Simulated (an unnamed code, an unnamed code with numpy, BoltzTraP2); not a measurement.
## BaC2: |S| of electrons against n = N_ionised, fitted and tested on a withheld row

System: BaC2, 1 Ba and 2 C in the cell, space group R-3m. Cell as run: a = 3.826, b = 3.826, c = 3.826 Å, angles 83.3, 83.3, 83.3°, 3 atoms. From the study “BaC2: polar coupling, polarons and model mobilities”.

Method: DFT PBEsol, scalar-relativistic, plane waves, PAW (unnamed code). Settings shared by all rows: cutoff 420 eV. The relaxation-time mobilities include in-scattering, computed again from the inputs after a first pass without it. The continuum model cannot tell whether a carrier traps itself on a few atoms, as holes do in many halides and oxides. Two models stand side by side: the polaron model dresses the carrier and counts polar modes alone, while the relaxation-time model keeps the bare mass and adds acoustic and impurity scattering, so their mobilities need not agree. Hellwarth's formula also reads low where kT is well under the phonon energy, by about 3kT/2ħω. These are closed-form models on parabolic, isotropic bands, good for trends.

Parabolic valleys; elastic rates added, polar scattering with in-scattering (Rode's ladder).

Computed values, one withheld:

```tsv
n = N_ionised (cm⁻³)	|S| of electrons (μV/K)
1.000e15	1030
1.000e16	832
1.000e17	634
1.000e18	?
1.000e19	257
1.000e20	108
```

**Question.** Fit the rows given and predict the |S| of electrons at n = N_ionised = 1.000e18 cm⁻³.

**Law.** For a non-degenerate semiconductor the Seebeck coefficient moves by (k/e) ln 10 = 198 μV/K for each decade of carriers, a straight line in log10 n. Only rows with |S| over 200 μV/K (a picked bound, near the onset of degeneracy) and past any maximum of |S| are used. In symbols, S = c0 + c1 log10 n, with |S| of electrons in μV/K.

**Fit.** Least squares on 4 rows: the means are 16.75 for log10 n and 688.25 for the value; the sums about the means are Sxx = 8.75 and Sxy = -1689.75. So c1 = Sxy/Sxx = -193.11 and c0 = 688.25 − c1 × 16.75 = 3922.91.

```tsv
n = N_ionised (cm⁻³)	log10 n	computed	fit	computed − fit
1.000e15	15	1030	1026.3	3.7
1.000e16	16	832	833.1	-1.1
1.000e17	17	634	640.0	-6.0
1.000e19	19	257	253.8	3.2
```

The slope is -193 μV/K a decade, 97 % of the non-degenerate 198.

**Prediction.** At n = N_ionised = 1.000e18 cm⁻³, log10 n = 18, so the law predicts 446.9 μV/K. The computed value is 441 μV/K, 5.9 below the prediction (1.3 % of it). The row lies between fitted rows, so this is an interpolation. The miss is 1.5 times the rms residual of the fit, 3.9.

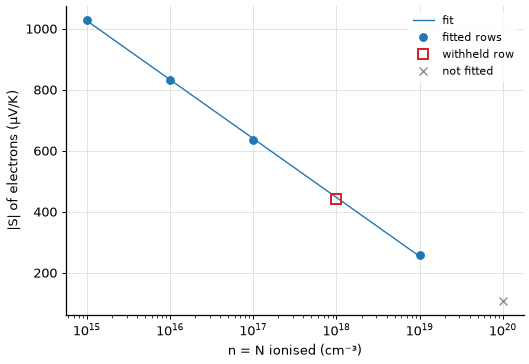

The rows, the fitted law and the withheld row.

Measured cost of this study's runs, whether or not they are used above (PBEsol, BaC2, 3 atoms), all on 2 threads of Arm Neoverse V2, shared host:

| program | run | k-mesh | cutoff | dense mesh | runs | wall time |
| --- | --- | --- | --- | --- | --- | --- |
| unnamed code | SCF | 6×6×6 | 420 eV | – | 1 | 1.4 s |
| unnamed code | cell relaxation | 9×9×9 | 420 eV | – | 2 | 7.7 to 20 s each |
| unnamed code | SCF, dense-mesh levels and bands, from a saved state | 9×9×9 | 420 eV | 18×18×18 | 1 | 11 s |
| unnamed code | SCF and states at listed k-points, from a saved state | 9×9×9 | 420 eV | – | 1 | 4.1 s |
| BoltzTraP2 | BoltzTraP2 interpolation and integration | – | – | 18×18×18 | 1 | 5 s |
| unnamed code | relaxation of atoms and states at listed k-points | 6×6×6 | 420 eV | – | 6 | 3.6 to 7.4 s each |
| unnamed code | relaxation of atoms | 6×6×6 | 420 eV | – | 1 | 5.8 s |
| unnamed code | DFPT phonons | 9×9×9 | 420 eV | – | 1 | 66 s |

[Launcher and loader lines and one remark on files are left out of these logs.]

[Logs are printed without paths, hosts, clocks, repeated set-up lines and the standing remarks that a program may print on its own settings, such as how far it seeks lower states.]

[Hosts, paths, dates, database ids (printed as entryN), source tags and the programs' standing remarks are cut or masked in the printed files.]
